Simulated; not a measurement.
# Lattice vibrations of BP along high-symmetry lines

BP (space group F4̄3m, No. 216), with a = 4.546 Å. Frequencies computed with PBE in Quantum ESPRESSO and phonopy by finite displacements in a 3 × 3 × 3 supercell, at the computed lattice constants. Acoustic and optical branches have colours of their own. The density of states beside it is slightly smoothed.

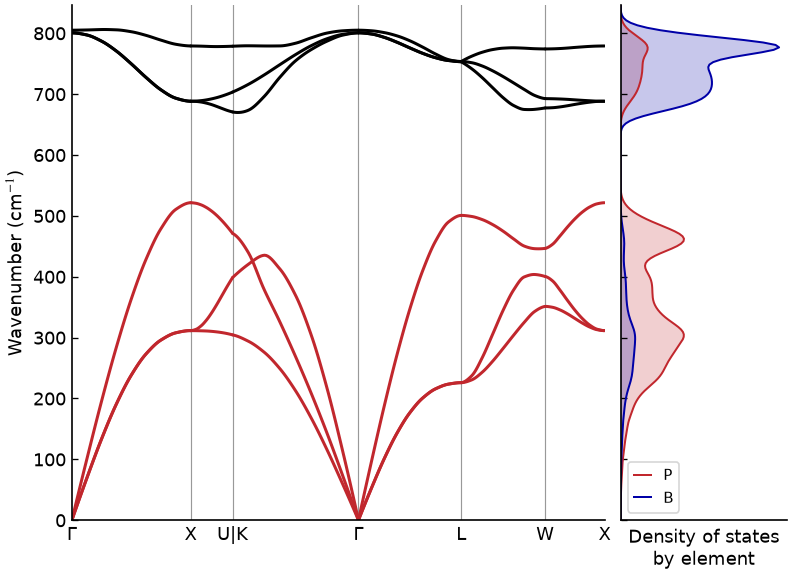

A gap from 522 to 671 cm⁻¹ parts the acoustic from the optical branches. Under the gap P carries about 85 % of the kinetic energy, over it B carries about 85 %. Half of the modes lie below 522 cm⁻¹, and the density of states is highest near 777 cm⁻¹. At 300 K the thermal energy kT corresponds to 209 cm⁻¹; the harmonic heat capacity then reaches 59 % of the classical 3R per mole of atoms.

| point | frequencies (cm⁻¹) |
| --- | --- |
| Γ | 0.0 (3×), 801 (2×), 805 |
| X | 311 (2×), 522, 688 (2×), 779 |
| U, K | 304, 398, 471, 671, 703, 779 |
| L | 226 (2×), 501, 753, 754 (2×) |
| W | 351, 400, 446, 677, 692, 774 |

Wall times in the study that this comes from, which may hold more runs than are used here (PBE, BP, cutoff 40 Ry), on shared hosts:

| program | run | atoms | k-mesh | supercell | hardware | wall time |
| --- | --- | --- | --- | --- | --- | --- |
| Quantum ESPRESSO's pw.x | SCF | 2 | 6×6×6 | – | 8 MPI ranks of Arm Neoverse V2 | 1.1 s |
| Quantum ESPRESSO's pw.x | cell relaxation | 2 | 10×10×10 | – | 8 MPI ranks of Arm Neoverse V2 | 3.4 s |
| Quantum ESPRESSO's pw.x | SCF | 2 | 12×12×12 | – | 8 MPI ranks of Arm Neoverse V2 | 1.8 s |
| Quantum ESPRESSO's ph.x | phonons by linear response | 2 | 12×12×12 | – | 8 MPI ranks of Arm Neoverse V2 | 14 s |
| Quantum ESPRESSO's pw.x | SCF | 54 in the unit cell | 3×3×3 | 3×3×3 | 4 MPI ranks of Arm Neoverse V2 | 11 min |

Each time is that of one step. Some steps read the files of earlier runs, which need not all be listed here.

[This study's Quantum ESPRESSO runs used version 7.5.]
